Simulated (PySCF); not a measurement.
# C5H8: NMR shifts, electronic excitations and K edges in gas and solvents, part 2 of 2

PySCF 2.14.0. Atoms count from 0. Earlier steps stand in the parts before.

### Step 7. Ultraviolet spectrum: PBE0/def2-SVPD

Job settings and geometry (Å):

```
{"job": {"kind": "uv", "xc": "PBE0", "basis": "def2-SVPD", "dynamic": true, "nstates": 6, "ntriplets": 0}, "charge": 0, "multiplicity": 1}
C      2.261071     0.158832     0.428747
C      1.100647     0.448812    -0.160231
C     -0.011404    -0.528426    -0.408871
C     -1.266002    -0.155497     0.326216
C     -2.429096     0.154568    -0.247087
H      2.489218    -0.856815     0.769464
H      3.027958     0.921218     0.589100
H      0.905374     1.479762    -0.481778
H     -0.228422    -0.578524    -1.490253
H      0.317021    -1.535489    -0.097433
H     -1.182541    -0.125633     1.420083
H     -2.549333     0.142833    -1.335684
H     -3.305263     0.427477     0.347007
```

Level: TDDFT PBE0/def2-SVPD, vertical, gas phase, core orbitals frozen in the response.

The log of the run:

```text
coarse grid: 10392 points
cycle   1  E = -194.8568965932  dE =  3.189e-01  |g| = 3.300e-01  |ddm| = 5.282e+00
cycle   2  E = -194.8598814780  dE = -2.985e-03  |g| = 3.226e-01  |ddm| = 1.477e+00
cycle   3  E = -194.8892677416  dE = -2.939e-02  |g| = 1.295e-02  |ddm| = 5.773e-01
cycle   4  E = -194.8893056140  dE = -3.787e-05  |g| = 6.607e-03  |ddm| = 4.858e-02
cycle   5  E = -194.8893124412  dE = -6.827e-06  |g| = 4.305e-03  |ddm| = 1.774e-02
cycle   6  E = -194.8893173414  dE = -4.900e-06  |g| = 3.707e-04  |ddm| = 6.928e-03
final grid: 99016 points
cycle   7  E = -194.9195474428  dE = -2.386e-05  |g| = 6.323e-03  |ddm| = 1.383e-01
cycle   8  E = -194.9195453670  dE =  2.076e-06  |g| = 6.923e-03  |ddm| = 2.415e-02
cycle   9  E = -194.9195585391  dE = -1.317e-05  |g| = 1.302e-03  |ddm| = 1.287e-02
cycle  10  E = -194.9195589857  dE = -4.466e-07  |g| = 9.955e-05  |ddm| = 1.936e-03
cycle  11  E = -194.9195589883  dE = -2.583e-09  |g| = 2.409e-05  |ddm| = 3.733e-04
cycle  12  E = -194.9195589884  dE = -1.344e-10  |g| = 9.228e-06  |ddm| = 8.710e-05
converged SCF energy = -194.9195589884

Static polarisability (au): isotropic 64.495, principal 50.701 51.761 91.023

Singlet excitations
state   eV       nm        f      main configurations
  1   6.4150    193.3   0.27986   H->L 0.89, H-1->L+1 0.09
  2   6.6176    187.4   0.00017   H-1->L 0.78, H->L+1 0.21
  3   7.2760    170.4   0.03489   H->L+2 0.92
  4   7.5070    165.2   0.04461   H-1->L+2 0.53, H->L+3 0.32
  5   7.6501    162.1   0.00533   H->L+1 0.46, H-1->L+2 0.22, H->L+3 0.09
  6   7.7391    160.2   0.59627   H-1->L+1 0.85, H->L 0.08
```

Wall time 16 s (1 thread of Arm Neoverse V2, shared host); peak memory 0.72 GiB.

The orbitals next to the gap, with their largest atomic shares:

| orbital | eV | atoms |
| --- | --- | --- |
| HOMO−3 | -9.99 | C3 15 %, C1 15 %, C4 11 % |
| HOMO−2 | -9.86 | C2 16 %, C0 14 %, C4 14 % |
| HOMO−1 | -7.72 | C1 19 %, C3 19 %, C0 18 % |
| HOMO | -7.39 | C4 21 %, C0 21 %, C3 20 % |
| LUMO | -0.22 | C4 19 %, C0 19 %, C3 18 % |
| LUMO+1 | 0.78 | C3 19 %, C1 19 %, C0 18 % |
| LUMO+2 | 1.07 | C4 16 %, C0 16 %, C2 10 % |

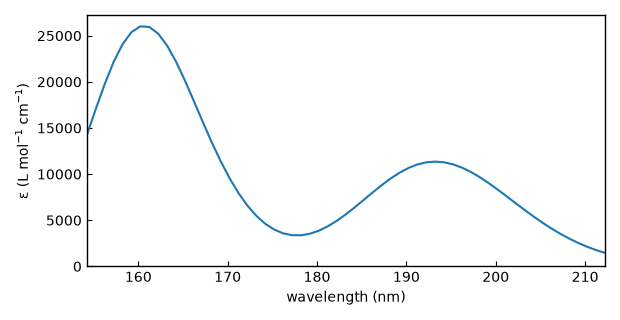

Absorption spectrum: each of the 6 states is a Gaussian band of 0.4 eV half-width at 1/e. Beyond the last state computed it falls off for lack of states.

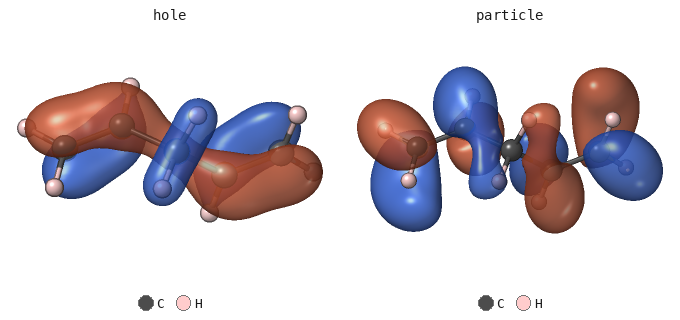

Leading natural transition orbitals of singlet state 6: the electron leaves the hole (left) for the particle orbital (right).

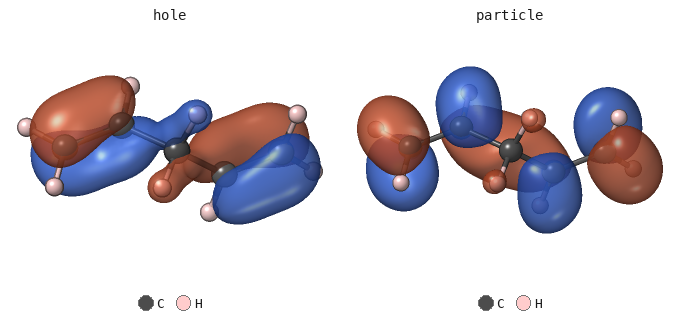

Leading natural transition orbitals of singlet state 1: the electron leaves the hole (left) for the particle orbital (right).

Further results of this job:

| property | computed |
| --- | --- |
| dipole moment (D) | 0.13 |
| polarisability (Å³) | 9.56 |
| HOMO–LUMO gap (eV) | 7.18 |
| −ε(HOMO) (eV) | 7.39 |
| C6 with itself (au) | 1579 |

The fields below are evaluated on a grid from the run's orbitals.

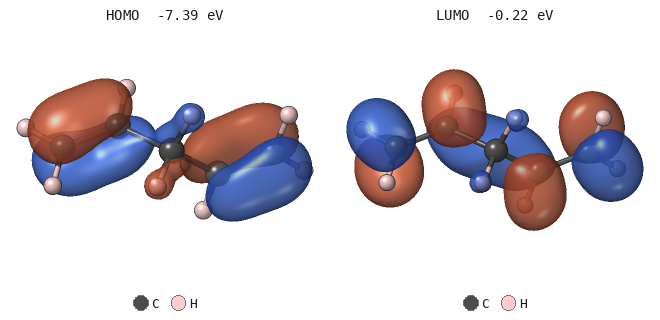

PBE0/def2-SVPD orbitals near the gap, drawn at the value that encloses 70 % of each; the two colours are the two signs.

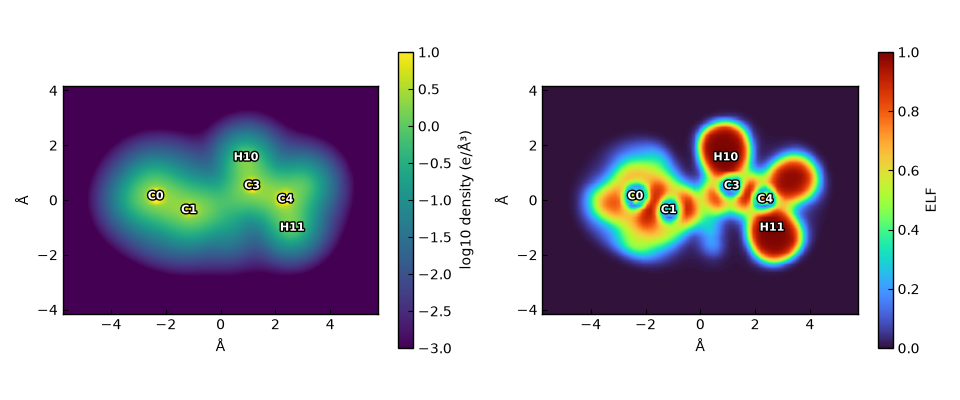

Density (left) and ELF (right) in a plane through or near 6 of the atoms.

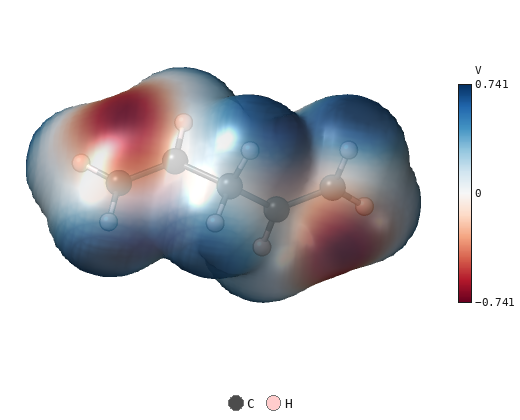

The potential that a unit positive charge feels on the 0.002 e/bohr³ surface, from -0.68 V near C4 to 0.74 V near H11.

### Step 8. Excited states and response: PBE0/def2-SVPD in chloroform

The job, as its differences from that of step 7:

```diff
@@ -1,2 +1,2 @@
-{"job": {"kind": "uv", "xc": "PBE0", "basis": "def2-SVPD", "dynamic": true, "nstates": 6, "ntriplets": 0}, "charge": 0, "multiplicity": 1}
+{"job": {"kind": "uv", "xc": "PBE0", "basis": "def2-SVPD", "solvent": "chloroform", "nstates": 6, "ntriplets": 0}, "charge": 0, "multiplicity": 1}
 C      2.261071     0.158832     0.428747
```

Method: TDDFT PBE0/def2-SVPD, vertical, IEF-PCM chloroform (non-equilibrium linear response), core orbitals frozen in the response.

The log of the run:

```text
coarse grid: 10392 points
cycle   1  E = -194.8607338504  dE =  3.154e-01  |g| = 3.242e-01  |ddm| = 5.289e+00
cycle   2  E = -194.8650720937  dE = -4.338e-03  |g| = 3.084e-01  |ddm| = 1.529e+00
cycle   3  E = -194.8917953598  dE = -2.672e-02  |g| = 1.571e-02  |ddm| = 5.641e-01
cycle   4  E = -194.8918025268  dE = -7.167e-06  |g| = 1.563e-02  |ddm| = 4.984e-02
cycle   5  E = -194.8918644771  dE = -6.195e-05  |g| = 3.350e-03  |ddm| = 2.636e-02
cycle   6  E = -194.8918673664  dE = -2.889e-06  |g| = 1.997e-04  |ddm| = 7.893e-03
final grid: 99016 points
cycle   7  E = -194.9220697686  dE = -2.462e-05  |g| = 6.131e-03  |ddm| = 1.409e-01
cycle   8  E = -194.9220694249  dE =  3.437e-07  |g| = 6.288e-03  |ddm| = 2.406e-02
cycle   9  E = -194.9220804638  dE = -1.104e-05  |g| = 8.307e-04  |ddm| = 1.182e-02
cycle  10  E = -194.9220806400  dE = -1.762e-07  |g| = 1.247e-04  |ddm| = 1.330e-03
cycle  11  E = -194.9220806442  dE = -4.186e-09  |g| = 2.098e-05  |ddm| = 3.646e-04
cycle  12  E = -194.9220806443  dE = -9.726e-11  |g| = 8.921e-06  |ddm| = 7.842e-05
converged SCF energy = -194.9220806443

Static polarisability (au): isotropic 79.762, principal 62.970 64.154 112.161

Singlet excitations
state   eV       nm        f      main configurations
  1   6.3356    195.7   0.41350   H->L 0.94
  2   6.5972    187.9   0.00019   H-1->L 0.82, H->L+1 0.16
  3   7.3141    169.5   0.05699   H->L+2 0.90
  4   7.5162    165.0   0.06891   H->L+1 0.33, H-1->L+2 0.28, H->L+3 0.27
  5   7.6050    163.0   0.63271   H-1->L+1 0.86
  6   7.6057    163.0   0.02233   H-1->L+2 0.41, H->L+1 0.40
```

Run time: 11 s. Hardware: 1 thread of Arm Neoverse V2, shared host; peak memory 0.85 GiB.

This run: HOMO -7.38 eV, LUMO -0.19 eV; lowest singlet 6.34 eV.

### Step 9. Excited states and response: PBE0/def2-SVPD in water

The job, as its differences from that of step 8:

```diff
@@ -1,2 +1,2 @@
-{"job": {"kind": "uv", "xc": "PBE0", "basis": "def2-SVPD", "solvent": "chloroform", "nstates": 6, "ntriplets": 0}, "charge": 0, "multiplicity": 1}
+{"job": {"kind": "uv", "xc": "PBE0", "basis": "def2-SVPD", "solvent": "water", "nstates": 6, "ntriplets": 0}, "charge": 0, "multiplicity": 1}
 C      2.261071     0.158832     0.428747
```

Level: TDDFT PBE0/def2-SVPD, vertical, IEF-PCM water (non-equilibrium linear response), core orbitals frozen in the response.

The log of the run:

```text
coarse grid: 10392 points
cycle   1  E = -194.8623016784  dE =  3.139e-01  |g| = 3.221e-01  |ddm| = 5.291e+00
cycle   2  E = -194.8671218745  dE = -4.820e-03  |g| = 3.033e-01  |ddm| = 1.569e+00
cycle   3  E = -194.8929084881  dE = -2.579e-02  |g| = 1.718e-02  |ddm| = 5.611e-01
cycle   4  E = -194.8929088206  dE = -3.325e-07  |g| = 1.793e-02  |ddm| = 5.476e-02
cycle   5  E = -194.8929918055  dE = -8.298e-05  |g| = 2.798e-03  |ddm| = 2.942e-02
cycle   6  E = -194.8929938171  dE = -2.012e-06  |g| = 1.791e-04  |ddm| = 7.497e-03
final grid: 99016 points
cycle   7  E = -194.9231836806  dE = -2.485e-05  |g| = 6.084e-03  |ddm| = 1.421e-01
cycle   8  E = -194.9231837199  dE = -3.937e-08  |g| = 6.138e-03  |ddm| = 2.437e-02
cycle   9  E = -194.9231942634  dE = -1.054e-05  |g| = 7.223e-04  |ddm| = 1.167e-02
cycle  10  E = -194.9231943944  dE = -1.311e-07  |g| = 1.329e-04  |ddm| = 1.194e-03
cycle  11  E = -194.9231943992  dE = -4.805e-09  |g| = 1.983e-05  |ddm| = 3.787e-04
cycle  12  E = -194.9231943993  dE = -8.936e-11  |g| = 8.706e-06  |ddm| = 7.924e-05
converged SCF energy = -194.9231943993

Static polarisability (au): isotropic 87.685, principal 70.204 71.322 121.527

Singlet excitations
state   eV       nm        f      main configurations
  1   6.3569    195.0   0.38529   H->L 0.93
  2   6.6050    187.7   0.00021   H-1->L 0.81, H->L+1 0.17
  3   7.3486    168.7   0.05664   H->L+2 0.91
  4   7.5517    164.2   0.06938   H->L+1 0.33, H-1->L+2 0.28, H->L+3 0.26
  5   7.6342    162.4   0.64412   H-1->L+1 0.88
  6   7.6383    162.3   0.00272   H-1->L+2 0.43, H->L+1 0.41
```

Run time: 11 s. Hardware: 1 thread of Arm Neoverse V2, shared host; peak memory 0.83 GiB.

This run: HOMO -7.39 eV, LUMO -0.20 eV; lowest singlet 6.36 eV.

### Step 10. K-edge absorption: BHandHLYP/aug-pcX-1+pcseg-1

The job, as its differences from that of step 9:

```diff
@@ -1,2 +1,2 @@
-{"job": {"kind": "uv", "xc": "PBE0", "basis": "def2-SVPD", "solvent": "water", "nstates": 6, "ntriplets": 0}, "charge": 0, "multiplicity": 1}
+{"job": {"kind": "xas", "xc": "BHandHLYP", "basis": {"default": "aug-pcX-1", "H": "pcseg-1"}}, "charge": 0, "multiplicity": 1}
 C      2.261071     0.158832     0.428747
```

With the program's defaults for keys left out, this is: core-valence-separated TDA BHandHLYP/aug-pcX-1 H:pcseg-1, K edges, non-relativistic, gas phase.

The log of the run:

```text
coarse grid: 10392 points
cycle   1  E = -195.0815580711  dE =  4.803e-01  |g| = 2.881e-01  |ddm| = 4.196e+00
cycle   2  E = -195.1003205535  dE = -1.876e-02  |g| = 1.625e-01  |ddm| = 6.328e-01
cycle   3  E = -195.1067339679  dE = -6.413e-03  |g| = 4.002e-02  |ddm| = 1.921e-01
cycle   4  E = -195.1071080892  dE = -3.741e-04  |g| = 1.643e-02  |ddm| = 6.048e-02
cycle   5  E = -195.1071745673  dE = -6.648e-05  |g| = 2.578e-03  |ddm| = 1.854e-02
cycle   6  E = -195.1071764212  dE = -1.854e-06  |g| = 3.924e-04  |ddm| = 4.129e-03
final grid: 99016 points
cycle   7  E = -195.1441925045  dE = -6.128e-05  |g| = 2.689e-03  |ddm| = 4.063e-02
cycle   8  E = -195.1441931289  dE = -6.244e-07  |g| = 1.865e-03  |ddm| = 5.523e-03
cycle   9  E = -195.1441940131  dE = -8.842e-07  |g| = 3.539e-04  |ddm| = 2.380e-03
cycle  10  E = -195.1441940336  dE = -2.046e-08  |g| = 2.271e-04  |ddm| = 5.629e-04
cycle  11  E = -195.1441940462  dE = -1.264e-08  |g| = 1.076e-05  |ddm| = 2.109e-04
cycle  12  E = -195.1441940463  dE = -6.753e-11  |g| = 3.450e-06  |ddm| = 3.542e-05
converged SCF energy = -195.1441940463

C K edge
   eV          f      from atoms
  282.608   0.05324   C4 C0
  282.608   0.05847   C0 C4
  282.694   0.06073   C1 C3
  282.697   0.07099   C3 C1
  285.425   0.00181   C2
  285.658   0.01676   C4 C0
  285.658   0.00202   C0 C4
  286.050   0.00140   C1 C3 C0
  286.051   0.00278   C3 C1 C4
  286.062   0.02015   C2
  286.078   0.04132   C4 C3
  286.078   0.03813   C0 C1
  286.222   0.02158   C2
  286.568   0.00984   C2
  286.691   0.01231   C3 C1
  286.693   0.00053   C1 C3
  286.931   0.00387   C0
  286.931   0.00560   C4
  287.023   0.00236   C4
  287.024   0.00103   C0
  287.044   0.00087   C3 C1
  287.045   0.00334   C1 C3
  287.230   0.00008   C1 C3
  287.230   0.00012   C3 C1
```

Wall time 9.4 s (1 thread of Arm Neoverse V2, shared host); peak memory 0.8 GiB.

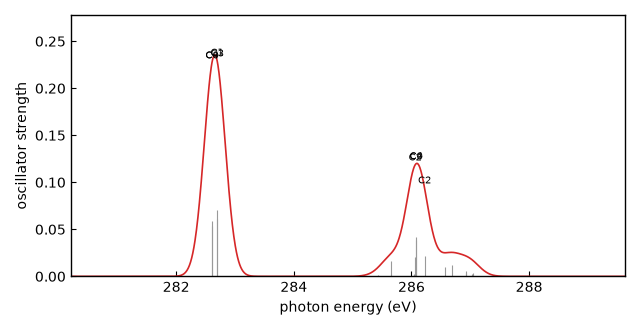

The C K edge. Lines are broadened to a width of 0.40 eV (Gaussian).

### Step 11. Run by run: NMR shifts

Shifts (ppm), means over like atoms, with basis size and wall time:

| run | C1 | C0 | C2 | H7 | H5 | H6 | H8 | functions | time |
| --- | --- | --- | --- | --- | --- | --- | --- | --- | --- |
| PBE0/pcSseg-1 in chloroform | 148.6 | 124.3 | 45.3 | 5.92 | 5.48 | 5.36 | 2.85 | 125 | 7.5 s |
| PBE0/pcSseg-1 in water | 149.3 | 124.7 | 45.4 | 5.96 | 5.53 | 5.39 | 2.88 | 125 | 6.8 s |
| WP04/pcSseg-1 in chloroform | 146.4 | 122.3 | 44.5 | 5.58 | 5.14 | 5.06 | 2.71 | 125 | 6.8 s |
| wB97X-D/pcSseg-1 in chloroform | 149.3 | 125.1 | 44.0 | 5.91 | 5.49 | 5.35 | 2.78 | 125 | 8.5 s |
| measured | – | – | – | 5.71 | – | – | – | – | – |

Measured: solution, not stated per compound (mostly CDCl3 or CCl4); Pretsch, Buehlmann, Badertscher, Structure Determination of Organic Compounds, 4th ed. (2009).

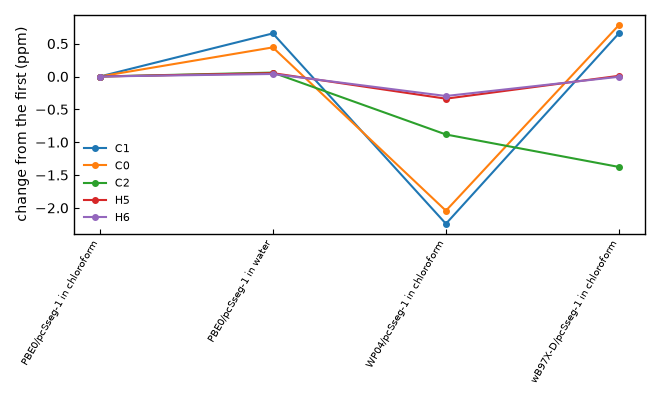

How five of the tabulated atoms move from run to run.

### Step 12. Side by side: electronic excitations

Excitations and ground-state properties, with basis size and wall time:

| run | lowest singlet (eV) | brightest (eV) | f | gap (eV) | α (Å³) | μ (D) | functions | time |
| --- | --- | --- | --- | --- | --- | --- | --- | --- |
| PBE0/def2-SVPD | 6.42 | 7.74 | 0.596 | 7.18 | 9.56 | 0.13 | 164 | 16 s |
| PBE0/def2-SVPD in chloroform | 6.34 | 7.61 | 0.633 | 7.19 | 11.82 | 0.19 | 164 | 11 s |
| PBE0/def2-SVPD in water | 6.36 | 7.63 | 0.644 | 7.19 | 12.99 | 0.23 | 164 | 11 s |

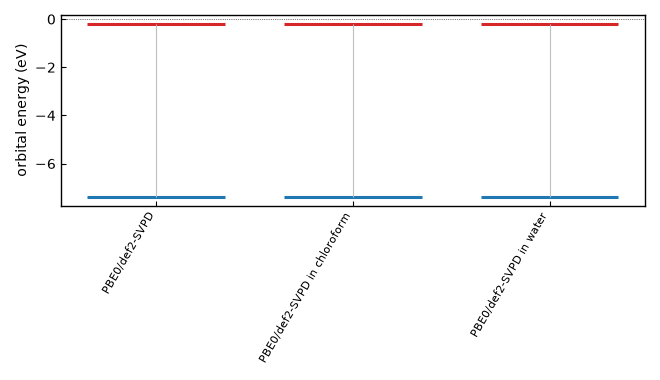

HOMO (blue) and LUMO (red) run by run.

The continuum's effect on the ground state:

| solvent | ε | polarisation energy (Eh) | μ (D) |
| --- | --- | --- | --- |
| chloroform | 4.71 | -0.0027 | 0.19 |
| water | 78.36 | -0.0039 | 0.23 |

### Step 13. Results

What follows sums up all 2 parts.

| quantity | value |
| --- | --- |
| point group | C1 |
| rotational constants (main isotopes) | 19.78, 2.35, 2.34 GHz |
| ¹³C shifts against TMS (PBE0/pcSseg-1, chloroform, means over atoms taken as alike) | 148.6, 124.3, 45.3 ppm |
| ¹H shifts against TMS (PBE0/pcSseg-1, chloroform, means over atoms taken as alike) | 5.92, 5.48, 5.36, 2.85 ppm |
| measured, and computed on the same scale | H7 δ 5.71, 5.92 ppm |
| lowest singlet (PBE0/def2-SVPD) | 6.42 eV (193 nm), f = 0.280 |
| brightest single state of those computed | state 6, 7.74 eV, f = 0.596 |
| surface potential, least and greatest | -0.68 V and 0.74 V |
| C K edge | first line 282.61 eV, strongest 282.70 eV (f = 0.071) |
| range of the shift of C1 (PBE0/pcSseg-1 runs) | 148.6 to 149.3 ppm |
| range of the lowest singlet | 6.34 to 6.42 eV |

**Reading.** The most deshielded carbon is C1, C3 (mean) (alkene CH), at 148.6 ppm: the olefinic region. The most deshielded hydrogen is H7, H10 (mean) (hydrogen on an alkene CH), at 5.92 ppm: olefinic region. Vibration and temperature are missing from the calculation, and it holds one conformer, so part of the miss against the measured shifts is not the functional's. The lowest singlet, at 6.42 eV, is HOMO→LUMO 0.89, HOMO−1→LUMO+1 0.09 and is bright; of the 6 states computed, the strongest absorption comes from state 6 at 7.74 eV (the last computed, so partners may be missing). States above −ε(HOMO) lie where TDDFT describes them poorly and they hang on the basis; the brightest is among them. At the C edge the strongest single line lifts a 1s electron of C3 and C1 into several orbitals, led by LUMO (weight 0.44), 0.1 eV above the first line. Absolute edge energies from this method are off by several eV; spacings are better. At one level, PBE0/pcSseg-1: Across the 2 runs the shift of C1 (with its like atoms) moves most, between 148.6 (PBE0/pcSseg-1 in chloroform) and 149.3 ppm (PBE0/pcSseg-1 in water). Part of that comes from the computed reference. The lowest singlet runs from 6.34 eV (PBE0/def2-SVPD in chloroform) to 6.42 eV (PBE0/def2-SVPD), while the orbital gap spans 7.18 to 7.19 eV. The lowest state need not be the same one in every run.
